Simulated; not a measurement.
# Wannier-function calculation of RbScS₂

- system: RbScS₂ (R-3m, 4 atoms in the cell)
- method: maximally localised Wannier functions of PBE bands, plane waves, PAW, no spin polarisation

The structure derives from an entry of the Crystallography Open Database. The geometry comes from this level: r2SCAN. It belongs to a series of runs on one base structure; here: metal d and anion p, disentangled.

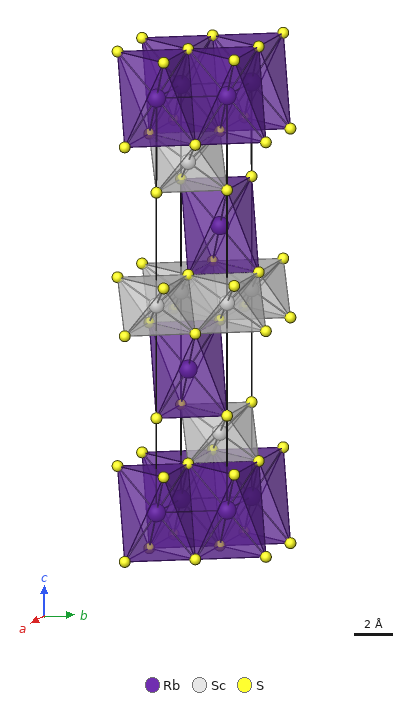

**Figure 1.** The input geometry (polyhedral view of the cell 3 times as large as that of the calculation, set on its symmetry axes, seen slightly off an axis; polyhedra are completed across the faces of the cell). An atom can appear more than once, as a periodic image.

Input file
```yaml
crystal:
  lattice:
    - [1.9254751227, 1.1116735804, 7.5841335575]
    - [-1.9254751227, 1.1116735804, 7.5841335575]
    - [0.0, -2.2233471608, 7.5841335575]
  atoms:
    - { symbol: Rb, position: [0.0, 0.0, 0.0] }
    - { symbol: Sc, position: [0.5, 0.5, 0.5] }
    - { symbol: S, position: [0.227776743, 0.227776743, 0.227776743] }
    - { symbol: S, position: [0.772223257, 0.772223257, 0.772223257] }
kpoints:
  mp_grid: { grid: [6, 6, 6] }
  band_path:
    path:
      - [[0.0, 0.0, 0.0], [0.5, 0.5, 0.5], [0.8190097603515, 0.1809902396485, 0.5]]
      - [[0.5, -0.1809902396485, 0.1809902396485], [0.5, 2.803785112382e-17, -5.261688748371e-17], [0.0, 0.0, 0.0], [0.3404951198242, -0.3404951198242, -6.720757620622e-19]]
      - [[0.6595048801758, 5.682477773893e-17, 0.3404951198242], [0.5, -5.730302921644e-17, 0.5], [0.0, 0.0, 0.0]]
    npoints: 10
hamiltonian:
  xc: pbe
scf:
  occupations: { method: fixed }
  n_extra_bands: 11
output:
  forces: false
  stress: false
  eigenvalues: true
  wannier:
    kmesh: [6, 6, 6]
    projections: [{ species: Sc, l: d, shell: 3 }, { species: S, l: p, shell: 3 }]
    minimise: true
    write_hr: true
    conv_tol: 1.0e-08
    max_iter: 3000
    disentanglement: { window: [-3.71, 17.06], frozen_window: [0.29, 9.06] }
  write_density: true
  write_potential: true
  elf: true
  volumetric_format: npy
```

File wannier.win
```
! dft wannier90 interface
! projections by site (counted from 0) and shell: 1 3D, 2 3P, 3 3P
! states of the run's bands (counted from 1): 1-32
num_bands = 32
num_wann  = 11
num_iter  = 2000
conv_tol = 1e-8
conv_window = 5
dis_win_min = -3.71
dis_win_max = 17.06
dis_froz_min = 0.29
dis_froz_max = 9.06
dis_num_iter = 10000
guiding_centres = true
write_hr = true

begin unit_cell_cart
Ang
       1.9254751226924027       1.1116735804043862             7.5841335575
      -1.9254751226924027       1.1116735804043862             7.5841335575
                      0.0      -2.2233471608087725             7.5841335575
end unit_cell_cart

begin atoms_frac
Rb                       0.0                      0.0                      0.0
Sc                       0.5                      0.5                      0.5
S                0.227776743              0.227776743              0.227776743
S                0.772223257              0.772223257              0.772223257
end atoms_frac

mp_grid = 6 6 6
```

Hardware: 4 threads of Arm Neoverse V2, 24 GiB of memory available, shared host.

Run as:
```bash
dft run input.yaml --threads 4 --pin off --max-ram 3686MiB --backend cpu --events-out ev --progress --plain --runs-dir out
```

Log
```
basis.fft_grid_basis auto: the FFT boxes are laid along the combinations [[1, -1, 0], [0, 1, 0], [0, -1, 1]] of the cell's own vectors, 3.851, 7.903 and 3.851 Å long. The dense box has 27×54×27 points. Along the cell's own vectors, as sized, it would have 54×54×54, 4.00 times as many. Of the 12 symmetry operations that the crystal satisfies within crystal.symmetry.tolerance (time reversal apart; of a slab, those that keep its plane) the dense box along the cell's own vectors carries 12, and the one as laid loses 8 of those. basis.fft_grid_basis: typed keeps the cell's own vectors: state it where this run's energies or levels are differenced outside the engine with another run's, or held beside a run that keeps those vectors. Those combinations have planes normal to reciprocal vector 3, as the cell's own vectors have. Each planar average written beside output.write_density, output.write_potential has a row for each plane of the box: 27. The volumetric files lie along those combinations, not along the cell's own vectors: a cube or XSF file states them, and fields.json those of NumPy files.
scf.n_extra_bands = 11 over 16 filled bands (N_el = 32.0): the run solves 27 bands
Engine: dft, aarch64-unknown-linux-gnu
Pseudopotentials: kind: paw
Pseudopotential: Rb, paw, valence charge 9, recommended cutoff 420 eV (normal), Rb.paw
Pseudopotential: Sc, paw, valence charge 11, recommended cutoff 420 eV (normal), Sc.paw
Pseudopotential: S, paw, valence charge 6, recommended cutoff 420 eV (normal), S.paw
Functional definition: PBE
  parameter kappa = 0.804
  parameter beta = 0.06672455060314922
  exchange = pbe_x(kappa = kappa, mu = beta*pi^2/3)
  correlation = pbe_c(beta = beta)
Crystal: 4 atoms, lattice volume = 97.403 Å³
Basis set: ecut = 420 eV, 1909 PW (Γ), FFT grids on a1−a2, a2, −a2+a3
Bands: 27, of which v1, the nominal top of the filled ones, is band 16 counted from 1 (15 counted from 0)
Symmetry: 12 space group operations
Space group: R-3m (ITA 166), of the structure as read, at distance tolerance 4.6e-5 Å
k-points: 32 of 216
Non-local potential: Rb, projectors of the file, l = 0: 3, l = 1: 2, l = 2: 2
Non-local potential: Sc, projectors of the file, l = 0: 3, l = 1: 2, l = 2: 3, l = 3: 1
Non-local potential: S, projectors of the file, l = 0: 2, l = 1: 2, l = 2: 2
PAW form: soft (Blöchl's): semilocal exchange-correlation on the pseudo side does not see the compensation charge
PAW one-centre angular grid: Rb, 110 points (default); XC on 64 Gauss nodes
PAW one-centre angular grid: Sc, 590 points (default); XC on 64 Gauss nodes
PAW one-centre angular grid: S, 110 points (default); XC on 64 Gauss nodes
Initial density: superposition of atomic densities (neutral atoms: chi_scale 0, normalization atom), corrected by the library's trained network
Initial wavefunctions: pseudopotential atomic-orbital guess
Functional: x = pbe(κ = 0.804, μ = 0.2195149727645171), c = pbe(β = 0.06672455060314922)
SCF iter   1: F=—  HF=-7214.191456 eV  |F-HF|=—  |Δ(HF+E_count)|=         —  Δρ=7.44e-4  dr2=9.01e-4  ethr=1.77e-3  ⟨swp⟩=4.7  Hψ=3578  notcnv=0  defer=254
preconditioner: auto → Resta (q_TF=auto, 2.266 Å⁻¹)  ε∞=3.5  [insulator: Δε(μ)=1.747 eV  Ē_g=11.196 eV  n_scr=22 (ndim 8)  ℏωp=17.6 eV  f_vac=0.016  ε∞_Penn≈3.5]
SCF iter   2: F=—  HF=-7214.191288 eV  |F-HF|=—  |Δ(HF+E_count)|=   1.68e-4  Δρ=3.22e-4  dr2=1.23e-4  ethr=2.81e-6  ⟨swp⟩=2.7  Hψ=1604  notcnv=0  defer=288
SCF iter   3: F=—  HF=-7214.191324 eV  |F-HF|=—  |Δ(HF+E_count)|=   3.64e-5  Δρ=1.74e-4  dr2=2.03e-5  ethr=3.83e-7  ⟨swp⟩=2.2  Hψ=1015  notcnv=0  defer=288
SCF iter   4: F=—  HF=-7214.191376 eV  |F-HF|=—  |Δ(HF+E_count)|=   5.20e-5  Δρ=2.26e-5  dr2=8.31e-7  ethr=6.34e-8  ⟨swp⟩=2.0  Hψ=1075  notcnv=0  defer=212
SCF iter   5: F=—  HF=-7214.191377 eV  |F-HF|=—  |Δ(HF+E_count)|=   3.91e-7  Δρ=8.38e-6  dr2=1.05e-7  ethr=2.60e-9  ⟨swp⟩=2.0  Hψ=915  notcnv=0  defer=213
SCF iter   6: F=-7214.191377 eV  HF=-7214.191377 eV  |F-HF|=1.17e-8  |Δ(HF+E_count)|=   7.08e-8  Δρ=2.33e-6  dr2=6.70e-9  ethr=3.13e-10  ⟨swp⟩=8.5  Hψ=4275  notcnv=0
SCF 1 converged in 6 iterations: F = -7214.191377 eV  dr2 = 6.70e-9
  greatest PAW one-centre occupation: 0.998 electrons in one spin orbital (limit 2), on the Sc atom at site 1 (counted from 0), in its partial waves of l = 0
```

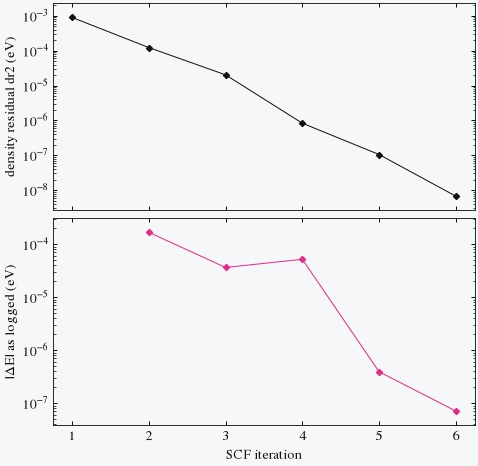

**Figure 2.** Convergence of the self-consistent field: density residual dr2 and size of the energy change against the SCF iteration. The residual falls at every step.

```
NSCF: frozen V_eff on 73 k-points
NSCF: frozen V_eff on 35 k-points
the Wannier pass solved 35 of the 216 points of its mesh, and has the states at the others by symmetry: states obtained by the crystal's operations at points that were solved too leave a residual of 2.88e-13 eV (read by the count's bands and the next), within 8.33e-6 eV
NSCF: frozen V_eff on 35 k-points
the Wannier pass solved 35 of the 216 points of its mesh, and has the states at the others by symmetry: states obtained by the crystal's operations at points that were solved too leave a residual of 2.57e-13 eV (read by the count's bands and the next), within 8.33e-6 eV
SCF converged after 6 iterations
Free energy (F): -7214.191377 eV
Harris-Foulkes:  -7214.191377 eV  (|F-HF|=1.17e-8)
Internal energy: -7214.191377 eV  (E = F + TS)
E sigma→0 (E₀):  -7214.191377 eV
Fermi energy:    6.293721 eV
--- Per-component energies (eV) ---
  E_band       = -243.467371
  E_kinetic    = 670.204520
  E_local      = -1793.501572  (includes V_loc(G=0)·N_el)
  E_nonlocal   = 309.483835
  E_hartree    = 588.399858
  E_xc         = -432.546013
  E_vxc        = -445.420212  (∫ρ·V_xc dr)
  E_paw        = -4772.921420  (= ΣΔE_a)
  E_vpaw       = -161.034089  (= ΣTr[D̂ρ^β])
  E_aug_tail   = 0.000012  (compensation charges beyond the density's cutoff)
  E_ewald      = -1783.310597
  E_smearing   = -0.000000  (= −TS)
  E_closure    = -0.000000  (closes the sum)
  Σ components = -7214.191377   (vs F -7214.191377, Δ=0.00e0)
--- Band table (eV; the first three rows and the last of 32) ---
  k-point 0: bands = ["-42.7421", "-21.3628", "-21.2947", "-21.2947", "-20.0308", "-5.5893", "-5.2765", "-3.8351", "-3.8351", "-3.4011", "2.9966", "4.5672", "4.5672", "5.9617", "6.2937", "6.2937", "8.7676", "8.7676", "8.8741", "9.8289", "10.6598", "10.6598", "11.9313", "12.3373", "13.4872", "13.4872", "15.3161"]
  k-point 1: bands = ["-42.7408", "-21.3590", "-21.3135", "-21.2988", "-20.0089", "-5.4547", "-5.1575", "-4.0165", "-3.8843", "-3.4921", "3.2996", "4.1879", "4.6320", "5.1829", "5.9155", "5.9610", "8.7064", "9.1670", "9.2706", "10.1665", "10.6399", "10.6485", "12.1997", "13.1463", "13.5489", "13.9136", "14.1467"]
  k-point 2: bands = ["-42.7383", "-21.3534", "-21.3487", "-21.3070", "-19.9648", "-5.2087", "-4.9376", "-4.2292", "-3.9802", "-3.6961", "3.3805", "3.6671", "4.3485", "4.7573", "5.3818", "5.5241", "8.4673", "9.5731", "9.6960", "10.3019", "10.8310", "10.9950", "12.1930", "13.3025", "13.6186", "14.4392", "14.6530"]
  k-point 31: bands = ["-42.7421", "-21.3629", "-21.2947", "-21.2947", "-20.0306", "-5.8805", "-4.7042", "-3.8352", "-3.8352", "-3.7471", "3.5123", "4.5995", "4.5995", "5.0841", "6.2093", "6.2093", "8.7844", "8.7844", "9.2491", "10.0793", "10.9211", "10.9211", "11.8139", "12.7136", "13.2985", "13.2985", "14.1581"]
Wannier search: line search 1 of at most 3000: gauge-dependent spread (as the search counts it) 0.7696192 Å², largest recent change 1.7e-1 Å² and fall left 5.4e-5 Å² against conv_tol 1.0e-8 Å², 0 stops escaped
WARN: [file] 612 periodic images of 564 elements of H(R) lie 4.88e-4 to 1.95e-3 Å beyond their element's nearest image, near the 9.77e-4 Å window within which an element is shared among its images; whether they share it moves the interpolated H(k) by 4.5e-3 eV (Frobenius norm, root mean square over the Brillouin zone); at the model's own mesh points H(k) does not change
```

File rho_z.tsv
```
# z_ang	rho[e/angstrom^3]
# format = dft-planar-average/11
# lattice	1.925475123	1.111673580	7.584133558
# lattice	-1.925475123	1.111673580	7.584133558
# lattice	0.000000000	-2.223347161	7.584133558
# sites	4
# site	37	0.000000000	0.000000000	0.000000000
# site	21	0.000000000	0.000000000	11.376200336
# site	16	0.000000000	0.000000000	5.182467721
# site	16	0.000000000	0.000000000	17.569932952
0.000000	3.541068e-1
0.292715	3.535911e-1
0.585431	3.494316e-1
0.878146	3.366120e-1
1.170861	3.134987e-1
1.463576	2.849539e-1
1.756292	2.604949e-1
2.049007	2.501385e-1
2.341722	2.604793e-1
2.634438	2.916183e-1
2.927153	3.357824e-1
3.219868	3.799579e-1
3.512584	4.126303e-1
3.805299	4.289386e-1
4.098014	4.289386e-1
4.390729	4.126303e-1
4.683445	3.799579e-1
4.976160	3.357824e-1
5.268875	2.916183e-1
5.561591	2.604793e-1
5.854306	2.501385e-1
6.147021	2.604949e-1
6.439736	2.849539e-1
6.732452	3.134987e-1
7.025167	3.366120e-1
7.317882	3.494316e-1
7.610598	3.535911e-1
```

File v_z.tsv
```
# z_ang	v_es[eV]	v_tot[eV]
# format = dft-planar-average/11
# xc	pbe
# density_cutoff_ev	1680
# datasets	Rb=:simpson_from_first_knot:soft	Sc=:simpson_from_first_knot:soft	S=:simpson_from_first_knot:soft
# lattice	1.925475123	1.111673580	7.584133558
# lattice	-1.925475123	1.111673580	7.584133558
# lattice	0.000000000	-2.223347161	7.584133558
# sites	4
# site	37	0.000000000	0.000000000	0.000000000
# site	21	0.000000000	0.000000000	11.376200336
# site	16	0.000000000	0.000000000	5.182467721
# site	16	0.000000000	0.000000000	17.569932952
0.000000	5.269441e-1	-9.443022e0
0.292715	6.228302e-1	-9.308466e0
0.585431	9.638988e-1	-8.863267e0
0.878146	1.600599e0	-8.092509e0
1.170861	2.415840e0	-7.111464e0
1.463576	3.162185e0	-6.171774e0
1.756292	3.646567e0	-5.508523e0
2.049007	3.836458e0	-5.159903e0
2.341722	3.799866e0	-5.069655e0
2.634438	3.659681e0	-5.123185e0
2.927153	3.545052e0	-5.198621e0
3.219868	3.525420e0	-5.220187e0
3.512584	3.576141e0	-5.174714e0
3.805299	3.627822e0	-5.129109e0
4.098014	3.627822e0	-5.129109e0
4.390729	3.576141e0	-5.174714e0
4.683445	3.525420e0	-5.220187e0
4.976160	3.545052e0	-5.198621e0
5.268875	3.659681e0	-5.123185e0
5.561591	3.799866e0	-5.069655e0
5.854306	3.836458e0	-5.159903e0
6.147021	3.646567e0	-5.508523e0
6.439736	3.162185e0	-6.171774e0
6.732452	2.415840e0	-7.111464e0
7.025167	1.600599e0	-8.092509e0
7.317882	9.638988e-1	-8.863267e0
7.610598	6.228302e-1	-9.308466e0
```

File wannier.spreads.toml
```
omega_i_ang2 = 18.604527047198744
omega_d_ang2 = 0.004556621948573586
omega_od_ang2 = 0.7559026094389363
omega_total_ang2 = 19.364986278586255
least_projectability = 0.5676145282947582
b_vectors_match_mmn = true
n_iter = 26
converged = true
rejected_fitted_steps = 1
dis_converged = true
dis_n_iter = 198
dis_n_moved = 0
dis_level_miss = 0.0010457352307310346

[[wannier]]
r = [0.000000004130473457635505, 0.000000000013952271920990809, 11.376200336262574]
spread = 1.2491818148861853

[[wannier]]
r = [0.000000004983575870007308, -0.000000000005602824799504277, 11.376200336266269]
spread = 1.2504970627850014

[[wannier]]
r = [-0.000000352875175378147, 0.023305160617002933, 17.559040498391575]
spread = 1.8166744282321474

[[wannier]]
r = [-0.000005409550967000432, -0.023305159886071212, 5.193360174105144]
spread = 1.816674428485065

[[wannier]]
r = [0.000005839662004929568, 0.022782904501948874, 5.193390900026915]
spread = 1.816790618315295

[[wannier]]
r = [0.0000001846502468576147, -0.022782905159016868, 17.55900977248489]
spread = 1.8167906185603897

[[wannier]]
r = [-0.0000000064411430188126535, -0.000000000009448289266091209, 11.376200336236577]
spread = 1.8325527231112346

[[wannier]]
r = [-0.00000001081096712149411, 0.0000000026088958566066066, 11.376200318063104]
spread = 1.834583118716921

[[wannier]]
r = [-0.000000010804272453701973, -0.000000002606635413068131, 11.376200354424267]
spread = 1.8346815096803653

[[wannier]]
r = [-0.00000034555377580339657, 0.0009013000808502208, 5.342451161752566]
spread = 2.0482799779093526

[[wannier]]
r = [-0.00000010597823058043394, -0.0009013001932740729, 17.409949510759358]
spread = 2.048279977910454

[[curvature_check]]
after_line_search = 16
omega_tilde_before_ang2 = 0.7638991054962551
krylov_steps = 37
lowest_ritz_value_ang2 = -0.013719620937403981
residual_ang2 = 8.488330631127106e-18
settled = true
first_negative_step = 3
curvature_along_ang2 = -0.013719617625737951
angle_rad = 0.8667952860268148
omega_tilde_after_ang2 = 0.7606033151861765
outcome = "escaped"

[[curvature_check]]
after_line_search = 26
omega_tilde_before_ang2 = 0.7604592313875098
krylov_steps = 39
lowest_ritz_value_ang2 = -3.014486510724527e-6
residual_ang2 = 8.075178362043843e-15
settled = true
first_negative_step = 15
curvature_along_ang2 = -1.119676906370194e-6
angle_rad = 0.0
omega_tilde_lowest_ang2 = 0.7604592313875098
outcome = "no-descent"
```

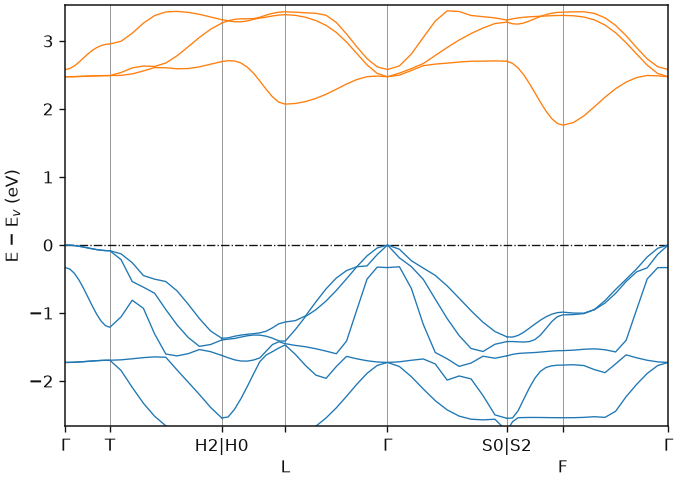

**Figure 3.** Band structure along Γ–T–H2|H0–L–Γ–S0|S2–F–Γ, with energies from the valence-band top. There is a gap of 1.76 eV on this path, indirect, from Γ to F.

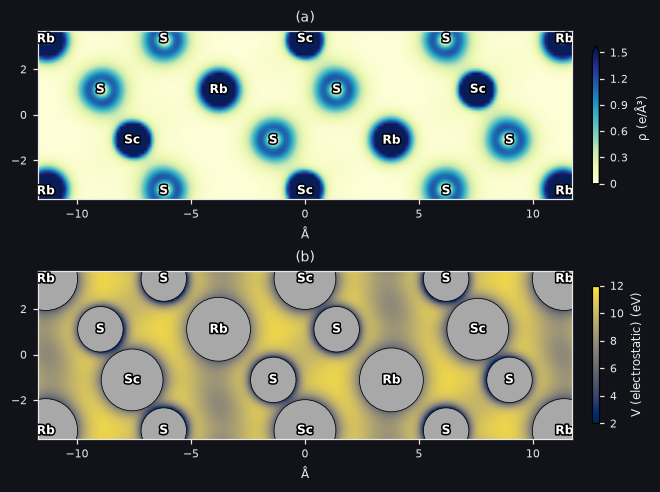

**Figure 4.** (a) valence charge density (pseudo); (b) electrostatic potential energy of an electron on the (110) plane of the conventional cell. Grey discs, where drawn, cover atomic cores. The section cuts through Rb, Sc and S sites. Sc–S (2.62 Å): the density is about 0.33 e/Å³ at the midpoint. Rb–S (3.27 Å): ρ at the midpoint is about 0.1 e/Å³. Away from the nuclei the density in this plane falls to 0.01 e/Å³ at its lowest. Outside the cores the potential energy rises away from the atoms and is highest about 2.2 Å from the nearest atoms; outside the discs it spans about 9 eV, and its zero is arbitrary. In a PAW calculation such maps are meaningful between the atoms, not at the nuclei.

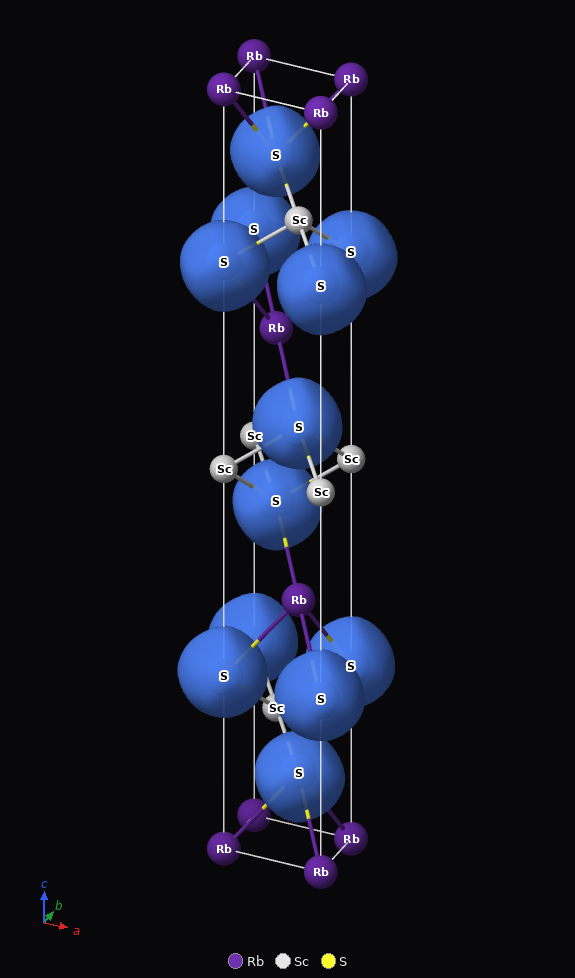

**Figure 5.** Isosurface of the ELF at 0.7 (blue), seen slightly off an axis. Core shells and regions of very low density are left out. Sticks mark near contacts. The outline is the cell set on symmetry axes. Values along the shortest contacts: Sc–S (2.62 Å): the ELF is about 0.45 at the midpoint.

Results in brief

```json
{"quantity": "outcome", "value": "converged"}
{"quantity": "space group (tolerance 0.01 Å)", "value": "R-3m (166)"}
{"quantity": "electrons treated", "value": "32"}
{"quantity": "free energy", "value": "−7214.1914 eV"}
{"quantity": "total spread of the Wannier functions", "value": "19.365 Å²"}
{"quantity": "Fermi energy", "value": "6.294 eV"}
{"quantity": "gap on the k-point mesh", "value": "1.76 eV"}
{"quantity": "wall time", "value": "8.2 s (CPU time 29 s)"}
{"quantity": "peak memory", "value": "0.59 GiB"}
```
